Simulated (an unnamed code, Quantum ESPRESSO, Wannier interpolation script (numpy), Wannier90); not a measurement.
## Co: anomalous Hall and Nernst conductivities from Wannier functions

Aim: the intrinsic anomalous Hall and Nernst conductivities of Co, and how far they are converged.

Calculated with the unnamed code; PBE, plane waves, spinors with spin–orbit coupling; Wannier interpolation.

**What experiment says.** Anomalous Hall conductivity: 480 S/cm (counted along the magnetisation); hexagonal cobalt, as quoted in X. Wang, D. Vanderbilt, J. R. Yates and I. Souza, arXiv:0708.0858 (2007), Table II.

This is a report of a sequence of runs, with most program output left out.

### Step 1. The starting structure

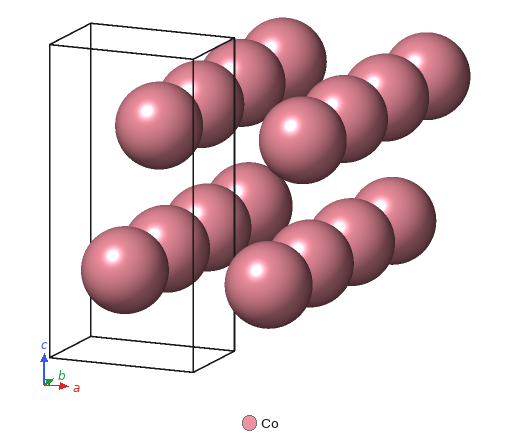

The starting structure, seen slightly off an axis (cobalt pink). 2×4×1 cells are drawn.

The cell is taken from the Crystallography Open Database. 

### Step 2. SCF on spinors

Without spin–orbit coupling the anomalous Hall conductivity of a collinear magnet vanishes, so the run uses two-component states. It also sets the energy scale for the windows of the Wannier step. With the coupling on, the direction of the moments lowers the symmetry and decides which components may be finite. A path through the zone is solved too, as a test for the model.

Starting order: parallel moments, majority spin along (1.00, 0.00, 0.00).

Input file input.yaml:

```yaml
crystal:
  lattice:
    - [2.5074, 0.0, 0.0]
    - [-1.2537, 2.1714720974, 0.0]
    - [0.0, 0.0, 4.0699]
  atoms:
    - { symbol: Co, position: [0.3333333333, 0.6666666667, 0.25], spin: 1.8, spin_axis: [1.0, 0.0, 0.0] }
    - { symbol: Co, position: [0.6666666667, 0.3333333333, 0.75], spin: 1.8, spin_axis: [1.0, 0.0, 0.0] }
kpoints:
  mp_grid: { grid: [10, 10, 5] }
  band_path:
    path:
      - [0.0, 0.0, 0.0]
      - [0.5, 0.0, 0.0]
      - [0.3333333333, 0.3333333333, 0.0]
      - [0.0, 0.0, 0.0]
      - [0.0, 0.0, 0.5]
      - [0.5, 0.0, 0.5]
    npoints: 15
scf:
  occupations: { method: fermi_dirac, width: 0.05 }
  n_extra_bands: 20
  max_iter: 120
hamiltonian:
  xc: pbe
  pseudopotentials: { kind: nc_fr }
magnetization:
  noncollinear: true
  spin_orbit: true
basis:
  ecutwfc: 1040.0
output:
  write_bands: true
  eigenvalues: true
checkpoint:
  write: ck
```

On the command line:

```console
$ dft run input.yaml --threads 4 --pin off --max-ram 8192MiB --backend cpu --events-out ev --progress --plain --runs-dir out
```

Wall time 63 s (4 threads of Arm Neoverse N1, shared host); peak memory 0.81 GiB.

This step gave:

- Fermi energy: 18.73 eV
- magnetization: 3.378 μB

Spin moment about the atom, smooth weight 0.5 Å wide by atom:

```csv
atom,x (μB),y (μB),z (μB),size
Co1,1.71,0.00,0.00,1.71
Co2,1.71,0.00,0.00,1.71
```

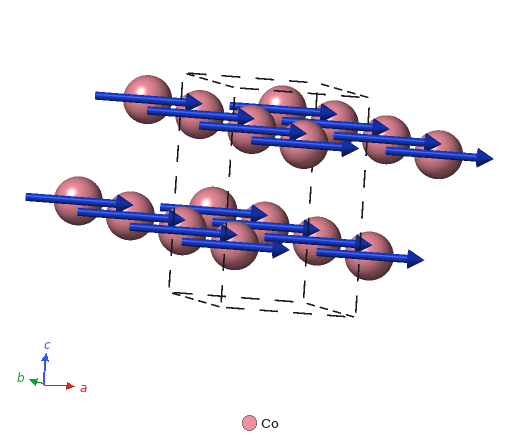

Spin moment about the atom, smooth weight 0.5 Å wide as arrows, the longest 1.71 μB. 2×4×1 cells are drawn.

The run ends ferromagnetic, in the typed pattern.

The cutoff lies under the one recommended for these potentials, to save time; total energies need not be converged at it.

### Step 3. Wannier functions

The dense sums are done on a tight-binding model made from this coarse mesh. The frozen window covers the Fermi energy, where the model has to be best; the outer window reaches high to give the trial orbitals states to project on.

Trial orbitals: Co 4s, Co 4p and Co 3d (36 spinor functions). The windows are counted from the Fermi energy of the run before: outer to 48.0 eV above it, frozen to 3.0 eV.

input.yaml, the sections that differ from step 2:

```yaml
kpoints:
  mp_grid: { grid: [10, 10, 5] }
checkpoint:
  read: ck
  post_process_only: true
output:
  wannier:
    kmesh: [6, 6, 4]
    projections:
      - { species: Co, l: s, shell: 4 }
      - { species: Co, l: p, shell: 4 }
      - { species: Co, l: d, shell: 3 }
    seedname: w
    disentanglement:
      window: [9.63, 66.73]
      frozen_window: [9.63, 21.73]
      conv_tol: 1.0e-07
      mix: 1.0
    minimise: true
    conv_tol: 1.0e-05
    max_iter: 1500
    write_tb: true
    ahc: { kmesh: [18, 18, 12], sigma_tolerance_s_per_cm: 10.0 }
# crystal, scf, hamiltonian, magnetization, basis: as in step 2
```

Wall time 13 min (4 threads); peak memory 1.8 GiB; 50 min of CPU time.

Numbers from this step:

| Property | Result |
| --- | --- |
| gauge-invariant spread | 19.27 Å² |
| total spread | 23.33 Å² |
| line searches of the spread | 64 |
| subspace iterations | 525 |
| mean miss of frozen states between mesh points | 0.004987 eV |

w.ahc.toml

```text
mesh = [18, 18, 12]
sigma_tolerance_s_per_cm = 10.0
# the errors of sigma are of its sum over the zone: they say nothing of the Wannier model that is summed
dis_n_iter = 525
dis_converged = true
minimise_n_iter = 64
minimise_converged = true
minimise_end = "settled"
b_vectors_match_mmn = true
fermi_source = "both-meshes"

[[fermi]]
fermi_ev = 18.7271
sigma_source = "wannier-interpolation"
sigma_s_per_cm = [-174.9129, 1.0804, 1.8245]

[fermi.scan]
fermi_ev = 18.7271
bz_sum = "stratified"
sigma_s_per_cm = [-174.9129, 1.0804, 1.8245]
sigma_error_s_per_cm = [3.6564, 2.9591, 2.6197]
stratified_sigma_s_per_cm = [-174.9129, 1.0804, 1.8245]
stratified_standard_error_s_per_cm = [3.6564, 2.9591, 2.6197]
near_crossing_error_s_per_cm = 9.9635
filled_states_min_max = [14, 22]
cells_refined = 2913

[fermi.scan.terms_ang2]
omega_bar = [-0.0025, 0.0000, -0.0000]
d_a = [0.0072, 0.0000, 0.0001]
d_d = [0.1545, -0.0010, -0.0017]
```

The run warns that some states missed the solver's threshold; the test on the path below shows whether that reached the model.

### Step 4. Interpolation on dense meshes

Now the model is summed over the zone. Several meshes show the convergence; the finer ones use the symmetry of the state to skip equivalent points.

A script picks the subspace from the projections, lowers the spread by a short descent, and takes spin and orbital operators from the orthonormalised projections. Pairs of states closer than 0.02 eV are damped in the spin and orbital sums (the key broadening serves the optics alone). Meshes are rounded to multiples of the Wannier mesh, and the results are averaged over the point group, which imposes its zeros and equalities. The tops of the windows are set anew from the energies on the Wannier mesh. The key l_leaves_out drops the listed p shells from the orbital operator. Vectors are given as (σ_yz, σ_zx, σ_xy). The axis is that of the majority spin, which the programs print as a positive magnetization (up less down electrons); the magnetic moment of electrons points against their spin, so papers that count along it give the other sign.

Input file berry.in:

```
seed = w
model = projections
fermi_energy = 18.72775
temperature = 300
threads = 4
electrons = 18
moments = 1.707 0.000 0.000  1.707 0.000 0.000
meshes = 30 30 20  60 60 40  90 90 60
reduce_mesh = true
outer_window = 9.63 65.94
frozen_window = 9.63 21.73
subspace_iterations = 15
spread_steps = 150
start = atomic
l_leaves_out = 3 4  # p shells of the metals
broadening = 0.05
plane = -0.5 -0.0 -0.5  1 0 0  0 0 1
plane_points = 61
node_window = 0.2
node_mesh = 14
tight_binding_limit = true
bands_file = bands.tsv
path = 0 0 0  0.5 -0 0  0.33333333 0.33333333 0  0 0 0  0 0 0.5  0.5 -0 0.5
check_window = 1.5
```

On the command line:

```console
$ python berry.py berry.in
```

Wall time 5.3 min (4 threads); peak memory 0.77 GiB; 16 min of CPU time.

The model follows the run's bands within 1.5 eV of the Fermi energy to 5.4 meV r.m.s. and 42 meV at worst, inside the 50 and 400 meV that were set as limits.

Wannier model against the run's bands. Electronic bands along the path, in eV, zero at the Fermi level of the self-consistent run; # counts the bands kept:

```csv
point,#16,#17,#18,#19,#20,#21,#22,#23
Γ,-0.87,-0.53,-0.53,-0.32,-0.19,-0.09,-0.09,1.09
M,-0.68,-0.57,1.17,1.23,1.33,1.41,2.49,3.25
K,-0.98,-0.27,0.93,0.93,1.09,5.18,5.63,5.63
Γ,-0.87,-0.53,-0.53,-0.32,-0.19,-0.09,-0.09,1.09
A,-1.27,-0.93,-0.93,-0.93,-0.93,0.76,0.76,0.76
L,0.00,0.21,0.21,1.33,1.33,1.49,1.49,2.13
```

The same for DFT:

```csv
point,#16,#17,#18,#19,#20,#21,#22,#23
Γ,-0.87,-0.53,-0.53,-0.32,-0.19,-0.09,-0.09,1.09
M,-0.68,-0.57,1.17,1.23,1.33,1.41,2.49,3.15
K,-0.98,-0.27,0.93,0.93,1.09,4.34,5.11,5.11
Γ,-0.87,-0.53,-0.53,-0.32,-0.19,-0.09,-0.09,1.09
A,-1.27,-0.93,-0.93,-0.93,-0.93,0.76,0.76,0.77
L,0.00,0.21,0.21,1.33,1.33,1.49,1.49,2.13
```

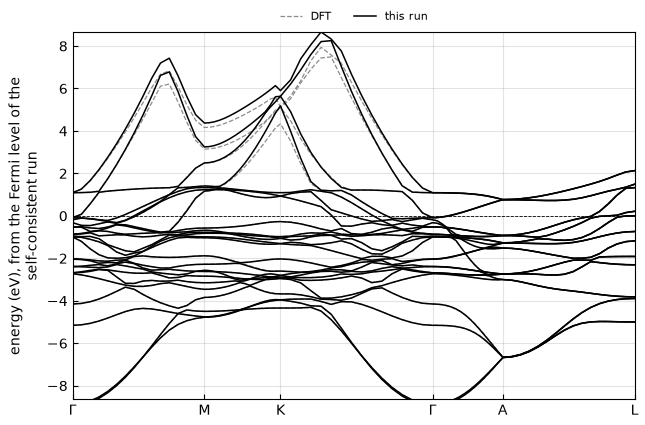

Electronic bands along the path; dashed: DFT.

On the meshes from coarse to fine the Hall conductivity along the spin axis at 300 K reads -204, -767 and -238 S/cm. The last step changes it by about 222 %, so the sum is not converged.

On the meshes from coarse to fine the spin Hall component x:yz at 300 K reads 21, 3 and 13 (hbar/e) S/cm. The value is small, and the last step changes it by about 10.

T = 300 K, mesh [90, 90, 60]. The anomalous Hall conductivity, yz by shift of the Fermi energy, zero at the neutral filling:

```csv
shift of the Fermi energy (eV),"anomalous Hall conductivity, yz (S/cm)"
-1.50,-590
-1.25,-1482
-1.00,-1462
-0.75,-1763
-0.50,-934
-0.25,-1030
0.00,-238
0.25,-52.1
0.50,-130
0.75,262
1.00,505
1.25,1190
1.50,297
```

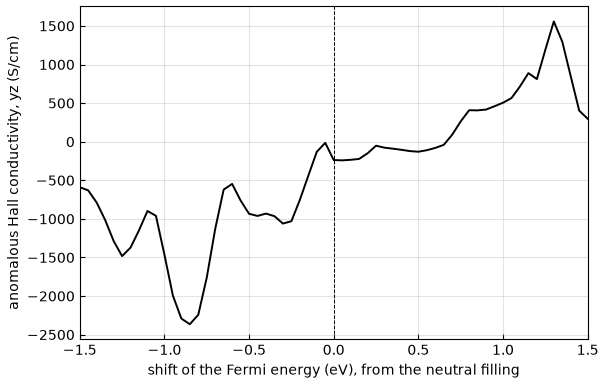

Anomalous Hall conductivity, yz, plotted against shift of the Fermi energy.

T = 300 K, mesh [90, 90, 60]. The spin Hall conductivity, x:yz by shift of the Fermi energy, zero at the neutral filling:

```csv
shift of the Fermi energy (eV),"spin Hall conductivity, x:yz ((hbar/e) S/cm)"
-1.50,-183
-1.25,331
-1.00,194
-0.75,-97
-0.50,-172
-0.25,-195
0.00,13.1
0.25,-25.9
0.50,2.1
0.75,149
1.00,324
1.25,918
1.50,304
```

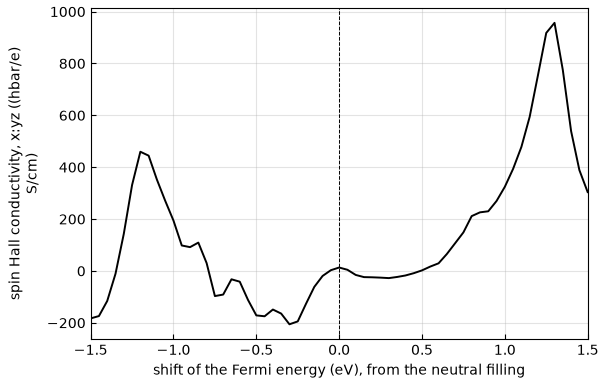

Spin Hall conductivity, x:yz, plotted against shift of the Fermi energy.

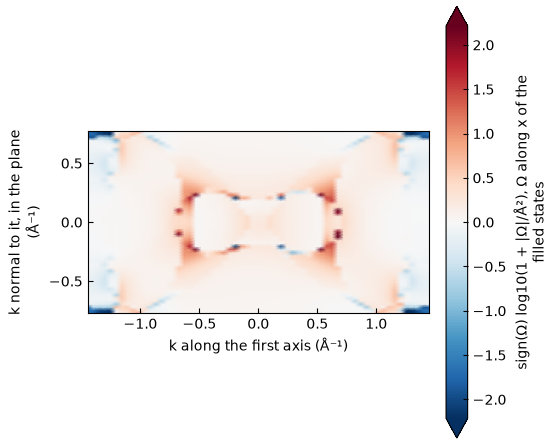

Sign(Ω) log10(1 + |Ω|/Å²), Ω along x of the filled states over k along [1.0, 0.0, 0.0] and k along [0.0, 0.0, 1.0].

Touching points found near the Fermi energy:

```csv
k1,k2,k3,lower band of the model,E - EF (eV),Chern number (0: line or unresolved)
0.0723,-0.3932,-0.4654,18,0.043,0
0.0235,-0.0291,0.0436,20,-0.098,0
0.0548,0.0065,0.12,20,-0.041,0
-0.0579,0.0603,-0.1207,20,-0.04,0
0.3603,-0.4008,-0.4619,18,0.105,0
-0.0897,-0.0562,-0.2336,20,0.135,0
0.0758,0.0623,-0.2205,20,0.116,-1
0.0011,0.0468,0.0384,20,-0.117,0
-0.4041,0.3528,-0.4585,18,0.109,0
-0.3752,-0.0349,-0.4531,18,0.147,0
0.4079,-0.0512,-0.4553,18,0.126,0
-0.063,0.1762,-0.1027,20,-0.102,0
-0.076,0.179,0.1157,20,-0.076,0
-0.0653,-0.3266,-0.4681,18,0.041,0
-0.3991,0.0687,-0.4612,18,0.071,0
-0.0024,0.2132,-0.0333,19,-0.144,0
-0.1245,0.0634,-0.2072,20,0.082,0
-5.00e-4,0.4399,-0.4994,16,-0.009,0
0.497,0.16,-0.4997,17,-0.012,0
0.3209,0.4705,-0.4995,17,-0.103,0
0.3393,0.4341,-0.4995,17,-0.08,0
-0.3412,-0.4195,0.4994,17,-0.089,0
0.2762,0.2707,-0.5,17,-0.169,0
-0.495,-0.1579,0.4996,17,0.001,0
0.1135,-0.0538,-0.1929,20,0.056,0
-0.1215,-0.3445,-0.5,17,0.009,0
0.1667,0.5,-0.5,17,-0.043,0
-0.075,0.3914,-0.4665,18,0.031,0
-0.2809,-0.2674,-0.5,17,-0.166,0
-0.0466,0.4244,-0.4997,17,0.033,0
-0.3333,-0.5,0.5,17,-0.044,0
0.3626,-0.4015,-0.4612,18,0.109,0
-0.5,-0.3333,0.5,17,-0.043,0
0.1795,-0.0913,-0.1111,20,-0.084,0
-0.1219,0.064,0.2041,20,0.075,0
0.4061,-0.3555,0.4566,18,0.119,0
-0.0421,-0.002,-0.0881,20,-0.071,0
-0.2914,0.355,-0.4993,17,-0.111,0
-0.4039,0.3388,0.4566,18,0.095,0
0.412,-0.414,0.4382,18,0.198,0
```

### Step 5. The same on the program's own minimised functions

The Hall conductivity doesn't hang on the choice of functions if both span the same states, so a second set is a check.

Input file berry.in:

```
seed = w
model = tb_file
fermi_energy = 18.72775
temperature = 300
threads = 4
electrons = 18
moments = 1.707 0.000 0.000  1.707 0.000 0.000
meshes = 30 30 20  60 60 40
all_quantities = false
reduce_mesh = true
bands_file = bands.tsv
path = 0 0 0  0.5 -0 0  0.33333333 0.33333333 0  0 0 0  0 0 0.5  0.5 -0 0.5
check_window = 1.5
```

On the command line:

```console
$ python berry.py berry.in
```

Wall time 35 s (4 threads); peak memory 0.45 GiB; 2 min of CPU time.

Numbers from this step:

- miss along the path near the Fermi energy, r.m.s.: 0.003163 eV
- total spread: 23.33 Å²

On the same mesh the Hall value goes from -767 to -280 S/cm, a change of 64 %, on a mesh that isn't converged, so noise and choice aren't told apart. The Nernst value goes from 1.5 to 0.083 A/(m K).

### Step 6. What came out

```
state                                                     : ferromagnetic
anomalous Hall conductivity at 300 K (yz, zx, xy)         : -238, 0, 0 S/cm
anomalous Nernst conductivity at 300 K                    : 1.6, 0, 0 A/(m K), in doubt
spin Hall conductivity x:yz (spin:current,field) at 300 K : 13 (hbar/e) S/cm
Wannier functions                                         : 36, miss along the path 5.4 meV r.m.s. near the Fermi energy
```

What this shows: At 300 K the intrinsic Hall conductivity along the spin axis is -238 S/cm (in doubt, see below). The spin Hall conductivity x:yz is 13 (hbar/e) S/cm (in doubt, see below). Two sets of Wannier functions give Hall values 64 % apart on the same mesh. In doubt: the Hall value (not converged in the mesh), the Nernst value (the coarsest mesh lies far off, so two meshes alone agree; on a common mesh another Wannier model of this state gives 0.0827 against 1.48 for one component) and the spin Hall value (on the coarsest mesh the averaging over the point group removed a part that isn't small against it). A shift of the Fermi energy by ±0.1 eV moves the largest component between -242 and -14.9 S/cm, so doping, disorder or another functional can change it much. The curvature is concentrated in small spots (up to 461 Å² on the map), which is why the sums need dense meshes. The search found 1 touching points with a Chern number within 0.2 eV of the Fermi energy; their charges sum to -1, so the list is not whole. The program's own scan, at 0 K and at its own Fermi energy (-14 meV from the script's), gives (-175, 1, 2) S/cm (its stated error, up to 3.7, counts the sum alone), 105 S/cm from the script's 0 K value on the finest mesh. The script's fixed mesh converges poorly at 0 K, and the two use different Wannier functions. A chain in a second program was run too; it failed a check of its levels or files and is left out. In the results only the spin Hall component with the spin along the moments is given; where spin–orbit splittings are small, it also hangs on the damping of close pairs (0.02 eV here). Only the intrinsic part is computed; wherever there are carriers, scattering adds side-jump and skew parts of either sign. The typed magnetic state was kept.

[Logs and program files are shortened in this print: banners, set-up blocks, solver, clock and traceback lines can be left out without a mark of their own.]

[Logs are printed without paths, hosts, clocks, repeated set-up lines and the standing remarks that a program may print on its own settings, such as how far it seeks lower states.]

[Hosts, paths, dates, database ids (printed as entryN), source tags and the programs' standing remarks are cut or masked in the printed files.]

[Where a cell is said to come from a database of computed structures, the database is the Materials Project.]

[Lattice constants of own cells that a recipe calls measured were typed without a cited source.]

[This study's Quantum ESPRESSO runs used version 7.5.]
